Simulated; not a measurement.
## Run report: W8AuC8, geometry relaxation (part 1 of 3)

W8AuC8 (slab, 17 atoms in the cell), computed with DFT PBEsol, scalar-relativistic, plane waves, PAW, PAW set soft_1, no spin polarisation.

The structure derives from an entry of the Crystallography Open Database. The input holds or restrains some coordinates. It belongs to a series of runs on one base structure; here: end point A relaxed. Figures and captions count atoms from 1; the log counts them from 0 in places.

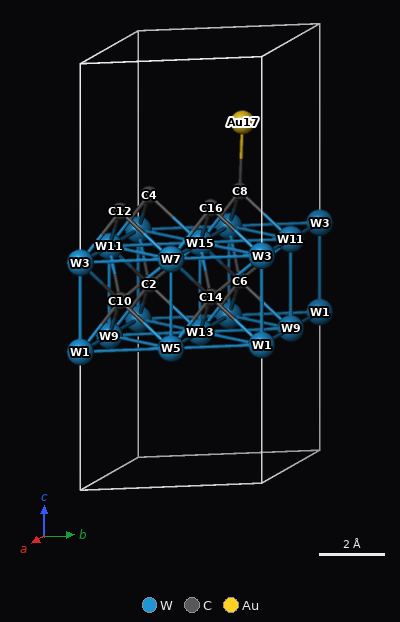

Figure 1. The input geometry (ball-and-stick view of the cell of the calculation, with the vacuum cut short, seen slightly off an axis; atoms are numbered from 1 in the order of the input). An atom can appear more than once, as a periodic image.

The input
```yaml
crystal:
  lattice:
    - [5.71026, 0.0, 0.0]
    - [-2.85513, 4.94523, 0.0]
    - [0.0, 0.0, 15.20453]
  atoms:
    - { symbol: W, position: [0.0, 0.0, 0.0657699] }
    - { symbol: C, position: [0.3333333, 0.1666667, 0.157947] }
    - { symbol: W, position: [0.0, 0.0, 0.2501241] }
    - { symbol: C, position: [0.3333333, 0.1666667, 0.3423013] }
    - { symbol: W, position: [0.0, 0.5, 0.0657699] }
    - { symbol: C, position: [0.3333333, 0.6666667, 0.157947] }
    - { symbol: W, position: [0.0, 0.5, 0.2501241] }
    - { symbol: C, position: [0.3333333, 0.6666667, 0.3423013] }
    - { symbol: W, position: [0.5, 0.0, 0.0657699] }
    - { symbol: C, position: [0.8333333, 0.1666667, 0.157947] }
    - { symbol: W, position: [0.5, 0.0, 0.2501241] }
    - { symbol: C, position: [0.8333333, 0.1666667, 0.3423013] }
    - { symbol: W, position: [0.5, 0.5, 0.0657699] }
    - { symbol: C, position: [0.8333333, 0.6666667, 0.157947] }
    - { symbol: W, position: [0.5, 0.5, 0.2501241] }
    - { symbol: C, position: [0.8333333, 0.6666667, 0.3423013] }
    - { symbol: Au, position: [0.3510083, 0.6867202, 0.4856796] }
basis:
  ecutwfc: 420.0
kpoints:
  mp_grid: { grid: [5, 5, 1] }
hamiltonian:
  xc: pbesol
  pseudopotentials: { kind: paw, paw: { folder: soft_1 } }
scf:
  occupations: { method: gaussian, width: 0.1 }
  lower_state_search: "off"
relax:
  f_tol: 0.03
  max_steps: 60
  adjacent_minimum: "off"
  constraints: [{ sites: [0, 4, 8, 12] }]
output:
  write_density: true
  write_potential: true
  elf: true
  volumetric_format: npy
```

Machine: 4 threads of AMD EPYC (Zen 3), 64 GiB of memory available, shared host.

Run as:
```bash
dft run input.yaml --threads 4 --pin off --max-ram 10240MiB --backend cpu --events-out ev --progress --plain --runs-dir out
```

The program's output
```
Warning: [file] the record states the generating functional pbe (its physics header spells it `PBE`), which answers neither for hamiltonian.xc's functional nor for the pbesol family's — results may be inconsistent (PPs are generated against a specific XC)
Warning: [file] the record states the generating functional pbe (its physics header spells it `PBE`), which answers neither for hamiltonian.xc's functional nor for the pbesol family's — results may be inconsistent (PPs are generated against a specific XC)
Warning: [file] the record states the generating functional pbe (its physics header spells it `PBE`), which answers neither for hamiltonian.xc's functional nor for the pbesol family's — results may be inconsistent (PPs are generated against a specific XC)
Engine: dft, x86_64-unknown-linux-gnu
Pseudopotentials: kind: paw
Pseudopotential: W, paw, valence charge 14, recommended cutoff 420 eV (normal), [file]
Pseudopotential: C, paw, valence charge 4, recommended cutoff 420 eV (normal), [file]
Pseudopotential: Au, paw, valence charge 19, recommended cutoff 420 eV (normal), [file]
Functional definition: PBEsol
  exchange = pbesol_x
  correlation = pbesol_c
Crystal: 17 atoms, lattice volume = 429.354 Å³
Basis set: ecut = 420 eV, 8475 PW (Γ), exchange–correlation on 80×80×216 points (8 copies of the dense FFT grid, shifted against one another)
Bands: 99, of which v1, the nominal top of the filled ones, is band 82 counted from 1 (81 counted from 0)
Symmetry: 1 space group operations
Space group: P1 (ITA 1), of the structure as read, at distance tolerance 7.5e-5 Å
k-points: 13 of 25 (time reversal used)
Non-local potential: W, projectors of the file, l = 0: 3, l = 1: 2, l = 2: 2, l = 3: 1
Non-local potential: C, projectors of the file, l = 0: 2, l = 1: 2, l = 2: 1
Non-local potential: Au, projectors of the file, l = 0: 3, l = 1: 2, l = 2: 2, l = 3: 1
PAW form: soft (Blöchl's): semilocal exchange-correlation on the pseudo side does not see the compensation charge
PAW frozen core: W, regenerated for the run's functional, and the local potential with it (the file was generated under x = pbe(κ = 0.804, μ = 0.2195149727645171), c = pbe(β = 0.06672455060314922))
PAW frozen core: C, regenerated for the run's functional, and the local potential with it (the file was generated under x = pbe(κ = 0.804, μ = 0.2195149727645171), c = pbe(β = 0.06672455060314922))
PAW frozen core: Au, regenerated for the run's functional, and the local potential with it (the file was generated under x = pbe(κ = 0.804, μ = 0.2195149727645171), c = pbe(β = 0.06672455060314922))
PAW one-centre angular grid: W, 590 points (default); XC on 64 Gauss nodes
PAW one-centre angular grid: C, 110 points (default); XC on 64 Gauss nodes
PAW one-centre angular grid: Au, 590 points (default); XC on 64 Gauss nodes
Initial density: superposition of atomic densities (neutral atoms: chi_scale 0, normalization atom)
Initial wavefunctions: pseudopotential atomic-orbital guess
Functional: x = pbesol(κ = 0.804, μ = 0.12345679012345678), c = pbesol(β = 0.046)
SCF iter   1: F=—  HF=-97041.838351 eV  |F-HF|=—  |Δ(HF+E_count)|=         —  Δρ=1.57e-1  dr2=4.53e2  ethr=3.10e-3  ⟨swp⟩=8.3  Hψ=6331  notcnv=0
preconditioner: auto → LDOS  [metal: Δε(μ)=0.010 eV  Ē_g=7.393 eV  σ=0.100 eV  W_gap=0.05  n_scr=82 (ndim 8)  ℏωp=17.1 eV  f_vac=0.429  D(μ)=36.52/eV (n_scr^D=438)  β→1.0]
SCF iter   2: F=—  HF=-97036.970654 eV  |F-HF|=—  |Δ(HF+E_count)|=    4.87e0  Δρ=9.95e-2  dr2=1.30e2  ethr=3.10e-3  ⟨swp⟩=4.7  Hψ=3557  notcnv=0  defer=82
SCF iter   3: F=—  HF=-97026.841331 eV  |F-HF|=—  |Δ(HF+E_count)|=    1.01e1  Δρ=5.11e-2  dr2=2.09e1  ethr=3.10e-3  ⟨swp⟩=4.0  Hψ=3374  notcnv=0  defer=99
SCF iter   4: F=—  HF=-97024.213369 eV  |F-HF|=—  |Δ(HF+E_count)|=    2.63e0  Δρ=1.47e-2  dr2=3.19e0  ethr=3.10e-3  ⟨swp⟩=3.0  Hψ=3067  notcnv=0  defer=123
SCF iter   5: F=—  HF=-97023.930945 eV  |F-HF|=—  |Δ(HF+E_count)|=   2.82e-1  Δρ=1.01e-2  dr2=1.40e0  ethr=1.96e-3  ⟨swp⟩=2.0  Hψ=1540  notcnv=0  defer=123
SCF iter   6: F=—  HF=-97023.690671 eV  |F-HF|=—  |Δ(HF+E_count)|=   2.40e-1  Δρ=3.75e-3  dr2=1.90e-1  ethr=8.59e-4  ⟨swp⟩=2.5  Hψ=1651  notcnv=0  defer=123
SCF iter   7: F=—  HF=-97023.662674 eV  |F-HF|=—  |Δ(HF+E_count)|=   2.80e-2  Δρ=1.38e-3  dr2=2.87e-2  ethr=1.17e-4  ⟨swp⟩=2.0  Hψ=2077  notcnv=0  defer=121
SCF iter   8: F=—  HF=-97023.661174 eV  |F-HF|=—  |Δ(HF+E_count)|=   1.50e-3  Δρ=6.66e-4  dr2=5.41e-3  ethr=1.76e-5  ⟨swp⟩=2.0  Hψ=1741  notcnv=0  defer=121
SCF iter   9: F=—  HF=-97023.661014 eV  |F-HF|=—  |Δ(HF+E_count)|=   1.60e-4  Δρ=2.10e-4  dr2=9.90e-4  ethr=3.32e-6  ⟨swp⟩=2.0  Hψ=1730  notcnv=0  defer=121
SCF iter  10: F=—  HF=-97023.660922 eV  |F-HF|=—  |Δ(HF+E_count)|=   9.27e-5  Δρ=6.73e-5  dr2=4.63e-5  ethr=6.07e-7  ⟨swp⟩=2.1  Hψ=1673  notcnv=0  defer=121
SCF iter  11: F=-97023.660919 eV  HF=-97023.660918 eV  |F-HF|=9.41e-7  |Δ(HF+E_count)|=   3.48e-6  Δρ=1.95e-5  dr2=1.96e-6  ethr=1.38e-8  ⟨swp⟩=14.4  Hψ=12901  notcnv=0
SCF 1 converged in 11 iterations: F = -97023.660919 eV  dr2 = 1.96e-6
  greatest PAW one-centre occupation: 1.000 electrons in one spin orbital (limit 2), on the Au atom at site 16 (counted from 0), in its partial waves of l = 0
relax step   1: F+E_penalty+E_count = -97023.66091905 eV  Δ(F+E_penalty+E_count) = +0.000e0 eV  max|allowed force component| = 5.520e0 eV/Å  Δτ_max = 0.0000 Å  (11 SCF iters, dr2 threshold 2.25e-5 eV, accepted)
Initial density: handed on by an earlier stage of this run
Initial wavefunctions: those handed on with the density
iter 1 solved again at ethr=1.41e-3 eV; its pass at ethr=3.10e-3 eV (dr2=2.29e0 eV) is discarded
SCF iter   1: F=—  HF=-97026.901414 eV  |F-HF|=—  |Δ(HF+E_count)|=         —  Δρ=1.81e-2  dr2=2.36e0  ethr=1.41e-3  ⟨swp⟩=1.4  Hψ=4294  notcnv=0  defer=136
preconditioner: auto → LDOS  [insulator: Δε(μ)=0.121 eV  Ē_g=6.706 eV  σ=0.100 eV  W_gap=0.50  n_scr=82 (ndim 8)  ℏωp=17.1 eV  f_vac=0.447  D(μ)=6.70/eV (n_scr^D=38)  ε∞_Penn≈7.5  β→1.0]
SCF iter   2: F=—  HF=-97026.789559 eV  |F-HF|=—  |Δ(HF+E_count)|=   1.12e-1  Δρ=1.31e-2  dr2=1.68e0  ethr=1.41e-3  ⟨swp⟩=3.9  Hψ=2272  notcnv=0  defer=136
SCF iter   3: F=—  HF=-97026.499797 eV  |F-HF|=—  |Δ(HF+E_count)|=   2.90e-1  Δρ=2.64e-3  dr2=1.16e-1  ethr=1.03e-3  ⟨swp⟩=2.2  Hψ=2104  notcnv=0  defer=135
SCF iter   4: F=—  HF=-97026.485865 eV  |F-HF|=—  |Δ(HF+E_count)|=   1.39e-2  Δρ=8.07e-4  dr2=7.00e-3  ethr=7.12e-5  ⟨swp⟩=2.0  Hψ=1727  notcnv=0  defer=135
SCF iter   5: F=—  HF=-97026.486170 eV  |F-HF|=—  |Δ(HF+E_count)|=   3.05e-4  Δρ=3.00e-4  dr2=7.59e-4  ethr=4.29e-6  ⟨swp⟩=2.0  Hψ=1872  notcnv=0  defer=135
SCF iter   6: F=-97026.486154 eV  HF=-97026.486165 eV  |F-HF|=1.14e-5  |Δ(HF+E_count)|=   4.81e-6  Δρ=7.32e-5  dr2=2.32e-5  ethr=6.13e-8  ⟨swp⟩=12.9  Hψ=13055  notcnv=0
SCF 2 converged in 6 iterations: F = -97026.486154 eV  dr2 = 2.32e-5
relax step   2: F+E_penalty+E_count = -97026.48615356 eV  Δ(F+E_penalty+E_count) = -2.825e0 eV  max|allowed force component| = 1.454e0 eV/Å  Δτ_max = 0.1922 Å  (6 SCF iters, dr2 threshold 1.00e-4 eV, accepted)
iter 1 solved again at ethr=8.72e-4 eV; its pass at ethr=3.10e-3 eV (dr2=1.42e0 eV) is discarded
SCF iter   1: F=—  HF=-97026.930813 eV  |F-HF|=—  |Δ(HF+E_count)|=         —  Δρ=1.25e-2  dr2=1.47e0  ethr=8.72e-4  ⟨swp⟩=2.0  Hψ=4660  notcnv=0  defer=112
preconditioner: auto → LDOS  [metal: Δε(μ)=0.055 eV  Ē_g=6.887 eV  σ=0.100 eV  W_gap=0.30  n_scr=82 (ndim 8)  ℏωp=17.1 eV  f_vac=0.457  D(μ)=9.14/eV (n_scr^D=50)  β→1.0]
SCF iter   2: F=—  HF=-97026.829078 eV  |F-HF|=—  |Δ(HF+E_count)|=   1.02e-1  Δρ=6.37e-3  dr2=1.97e-1  ethr=8.72e-4  ⟨swp⟩=3.4  Hψ=2248  notcnv=0  defer=112
SCF iter   3: F=—  HF=-97026.778277 eV  |F-HF|=—  |Δ(HF+E_count)|=   5.08e-2  Δρ=2.46e-3  dr2=6.41e-2  ethr=1.21e-4  ⟨swp⟩=2.0  Hψ=2516  notcnv=0  defer=116
SCF iter   4: F=—  HF=-97026.766836 eV  |F-HF|=—  |Δ(HF+E_count)|=   1.14e-2  Δρ=5.30e-4  dr2=3.11e-3  ethr=3.93e-5  ⟨swp⟩=3.5  Hψ=2390  notcnv=0  defer=116
SCF iter   5: F=—  HF=-97026.766810 eV  |F-HF|=—  |Δ(HF+E_count)|=   2.65e-5  Δρ=1.86e-4  dr2=1.67e-4  ethr=1.91e-6  ⟨swp⟩=2.0  Hψ=1885  notcnv=0  defer=116
SCF iter   6: F=-97026.766826 eV  HF=-97026.766831 eV  |F-HF|=4.83e-6  |Δ(HF+E_count)|=   2.11e-5  Δρ=5.85e-5  dr2=1.97e-5  ethr=6.13e-8  ⟨swp⟩=12.6  Hψ=13251  notcnv=0
SCF 3 converged in 6 iterations: F = -97026.766826 eV  dr2 = 1.97e-5
relax step   3: F+E_penalty+E_count = -97026.76682593 eV  Δ(F+E_penalty+E_count) = -2.807e-1 eV  max|allowed force component| = 3.588e-1 eV/Å  Δτ_max = 0.1968 Å  (6 SCF iters, dr2 threshold 1.00e-4 eV, accepted)
SCF iter   1: F=—  HF=-97026.790264 eV  |F-HF|=—  |Δ(HF+E_count)|=         —  Δρ=3.49e-3  dr2=9.01e-2  ethr=5.45e-4  ⟨swp⟩=3.5  Hψ=2381  notcnv=0  defer=142
preconditioner: auto → LDOS  [insulator: Δε(μ)=0.135 eV  Ē_g=6.877 eV  σ=0.100 eV  W_gap=0.60  n_scr=82 (ndim 8)  ℏωp=17.1 eV  f_vac=0.453  D(μ)=6.98/eV (n_scr^D=38)  ε∞_Penn≈7.2  β→1.0]
SCF iter   2: F=—  HF=-97026.785144 eV  |F-HF|=—  |Δ(HF+E_count)|=   5.12e-3  Δρ=2.32e-3  dr2=7.99e-2  ethr=5.53e-5  ⟨swp⟩=2.2  Hψ=2083  notcnv=0  defer=142
SCF iter   3: F=—  HF=-97026.774547 eV  |F-HF|=—  |Δ(HF+E_count)|=   1.06e-2  Δρ=3.67e-4  dr2=1.29e-3  ethr=4.90e-5  ⟨swp⟩=2.0  Hψ=1647  notcnv=0  defer=142
SCF iter   4: F=—  HF=-97026.774707 eV  |F-HF|=—  |Δ(HF+E_count)|=   1.60e-4  Δρ=1.19e-4  dr2=1.24e-4  ethr=7.92e-7  ⟨swp⟩=3.0  Hψ=2245  notcnv=0  defer=142
SCF iter   5: F=-97026.774686 eV  HF=-97026.774690 eV  |F-HF|=4.74e-6  |Δ(HF+E_count)|=   1.62e-5  Δρ=3.31e-5  dr2=7.77e-6  ethr=4.94e-9  ⟨swp⟩=12.6  Hψ=12624  notcnv=0
SCF 4 converged in 5 iterations: F = -97026.774686 eV  dr2 = 7.77e-6
relax step   4: F+E_penalty+E_count = -97026.77468574 eV  Δ(F+E_penalty+E_count) = -7.860e-3 eV  max|allowed force component| = 2.510e-1 eV/Å  Δτ_max = 0.0338 Å  (5 SCF iters, dr2 threshold 8.05e-6 eV, accepted)
SCF iter   1: F=—  HF=-97026.784921 eV  |F-HF|=—  |Δ(HF+E_count)|=         —  Δρ=1.50e-3  dr2=2.54e-2  ethr=7.06e-5  ⟨swp⟩=2.0  Hψ=2184  notcnv=0  defer=139
preconditioner: auto → LDOS  [insulator: Δε(μ)=0.173 eV  Ē_g=6.885 eV  σ=0.100 eV  W_gap=0.67  n_scr=82 (ndim 8)  ℏωp=17.1 eV  f_vac=0.454  D(μ)=6.15/eV (n_scr^D=36)  ε∞_Penn≈7.2  β→1.0]
SCF iter   2: F=—  HF=-97026.786540 eV  |F-HF|=—  |Δ(HF+E_count)|=   1.62e-3  Δρ=1.63e-3  dr2=4.59e-2  ethr=1.56e-5  ⟨swp⟩=2.1  Hψ=2049  notcnv=0  defer=140
SCF iter   3: F=—  HF=-97026.781191 eV  |F-HF|=—  |Δ(HF+E_count)|=   5.35e-3  Δρ=1.59e-4  dr2=4.02e-4  ethr=1.56e-5  ⟨swp⟩=2.0  Hψ=1629  notcnv=0  defer=140
SCF iter   4: F=—  HF=-97026.781508 eV  |F-HF|=—  |Δ(HF+E_count)|=   3.18e-4  Δρ=5.93e-5  dr2=3.72e-5  ethr=2.46e-7  ⟨swp⟩=2.8  Hψ=1943  notcnv=0  defer=140
SCF iter   5: F=-97026.781507 eV  HF=-97026.781507 eV  |F-HF|=3.89e-7  |Δ(HF+E_count)|=   9.32e-7  Δρ=1.51e-5  dr2=1.06e-6  ethr=2.42e-9  ⟨swp⟩=11.8  Hψ=12249  notcnv=0
SCF 5 converged in 5 iterations: F = -97026.781507 eV  dr2 = 1.06e-6
relax step   5: F+E_penalty+E_count = -97026.78150689 eV  Δ(F+E_penalty+E_count) = -6.821e-3 eV  max|allowed force component| = 3.501e-2 eV/Å  Δτ_max = 0.0098 Å  (5 SCF iters, dr2 threshold 3.94e-6 eV, accepted)
SCF iter   1: F=—  HF=-97026.784361 eV  |F-HF|=—  |Δ(HF+E_count)|=         —  Δρ=1.46e-3  dr2=8.60e-3  ethr=3.07e-4  ⟨swp⟩=2.5  Hψ=2266  notcnv=0  defer=142
preconditioner: auto → LDOS  [insulator: Δε(μ)=0.162 eV  Ē_g=6.881 eV  σ=0.100 eV  W_gap=0.65  n_scr=82 (ndim 8)  ℏωp=17.1 eV  f_vac=0.454  D(μ)=6.32/eV (n_scr^D=36)  ε∞_Penn≈7.2  β→1.0]
SCF iter   2: F=—  HF=-97026.784770 eV  |F-HF|=—  |Δ(HF+E_count)|=   4.10e-4  Δρ=1.08e-3  dr2=9.98e-3  ethr=5.28e-6  ⟨swp⟩=3.1  Hψ=2996  notcnv=0  defer=142
SCF iter   3: F=—  HF=-97026.781691 eV  |F-HF|=—  |Δ(HF+E_count)|=   3.08e-3  Δρ=1.91e-4  dr2=2.96e-4  ethr=5.28e-6  ⟨swp⟩=3.0  Hψ=2300  notcnv=0  defer=142
SCF iter   4: F=—  HF=-97026.781588 eV  |F-HF|=—  |Δ(HF+E_count)|=   1.04e-4  Δρ=3.23e-5  dr2=9.46e-6  ethr=1.81e-7  ⟨swp⟩=3.0  Hψ=2513  notcnv=0  defer=142
SCF iter   5: F=—  HF=-97026.781994 eV  |F-HF|=—  |Δ(HF+E_count)|=   4.07e-4  Δρ=1.22e-5  dr2=1.50e-6  ethr=5.81e-9  ⟨swp⟩=3.0  Hψ=2480  notcnv=0  defer=142
SCF iter   6: F=-97026.781994 eV  HF=-97026.781994 eV  |F-HF|=1.30e-8  |Δ(HF+E_count)|=   1.76e-7  Δρ=2.93e-6  dr2=4.63e-8  ethr=6.13e-11  ⟨swp⟩=10.0  Hψ=10984  notcnv=0
SCF 6 converged in 6 iterations: F = -97026.781994 eV  dr2 = 4.63e-8
relax step   6: F+E_penalty+E_count = -97026.78199399 eV  Δ(F+E_penalty+E_count) = -4.871e-4 eV  max|allowed force component| = 7.092e-3 eV/Å  Δτ_max = 0.0407 Å  (6 SCF iters, accepted)
```

Timing: the PBEsol relaxation behind this (17 atoms in its input) took 99 s of wall time on 4 threads of AMD EPYC 7R43 (Zen 3). The machine was shared with other jobs. The program was a development build.
